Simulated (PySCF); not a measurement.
**Accurate constants of GeSe, step by step**

What constants does extrapolated CCSD(T) give for GeSe, and what does each step add?

Method: CCSD(T) on RHF, scalar-relativistic core potentials; program: PySCF 2.14.0.

## 1. Set-up

```yaml
molecule: GeSe
state: singlet, unpaired electrons none
smaller_basis: Ge cc-pwCVDZ-PP with ECP10, Se aug-cc-pVDZ-PP with ECP10
larger_basis: Ge cc-pwCVTZ-PP with ECP10, Se aug-cc-pVTZ-PP with ECP10
frozen_core_orbitals: 13
extrapolation: correlation as n⁻³ (n = 2, 3), Hartree–Fock as (n+1)·exp(−9√n)
corrections: none
distances_Å: 1.8905, 1.9765, 2.0624, 2.1483, 2.2343, 2.3417, 2.4491
masses_u: 73.9212, 79.9165
dissociation_limit: Ge + Se
```

Started as:

```bash
$ OMP_NUM_THREADS=4 python comp.py task.json out
```

## 2. Coupled cluster at each distance

Before running it: what results should come out? Wanted: for each run, Re; ωe; ωexe; αe; De.

As calculated:

```csv
level,Re (Å),ωe (cm⁻¹),ωexe (cm⁻¹),αe (cm⁻¹),De (eV)
"CCSD(T), smaller basis",2.1649,391.3,0.871,0.000284,4.702
"CCSD(T), larger basis",2.1475,399.3,0.847,0.000281,4.967
HF/CBS,2.1150,439.9,0.720,0.000243,2.736
MP2/CBS,2.1316,410.9,0.727,0.000268,5.225
CCSD/CBS,2.1273,420.4,0.751,0.000259,4.738
CCSD(T)/CBS,2.1426,402.4,0.841,0.000280,5.081
```

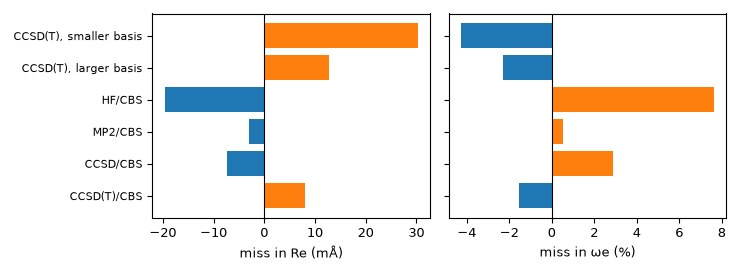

Differences in bond length and wavenumber from the measured constants.

What this shows: The last step gives Re = 2.1426 Å, ωe = 402.4 cm⁻¹ and De = 5.081 eV; the smaller basis alone is off from it by +22.2 mÅ and -0.38 eV. Near the minimum the mean field binds by 2.72 eV and correlation adds 2.36 eV of binding. Measured (Huber and Herzberg, Constants of Diatomic Molecules, 1979): Re = 2.134629 Å, ωe = 408.7 cm⁻¹, so the last step misses by +8.0 mÅ and -6.3 cm⁻¹. T1 is 0.024, large enough to doubt a single reference. Spin–orbit coupling and excitations beyond (T) are left out.

**Sources of the measured values.**

Huber and Herzberg, Constants of Diatomic Molecules, 1979 reports, for the gas: bond length Re 2.13463 Å; harmonic wavenumber ωe 408.7 cm⁻¹.
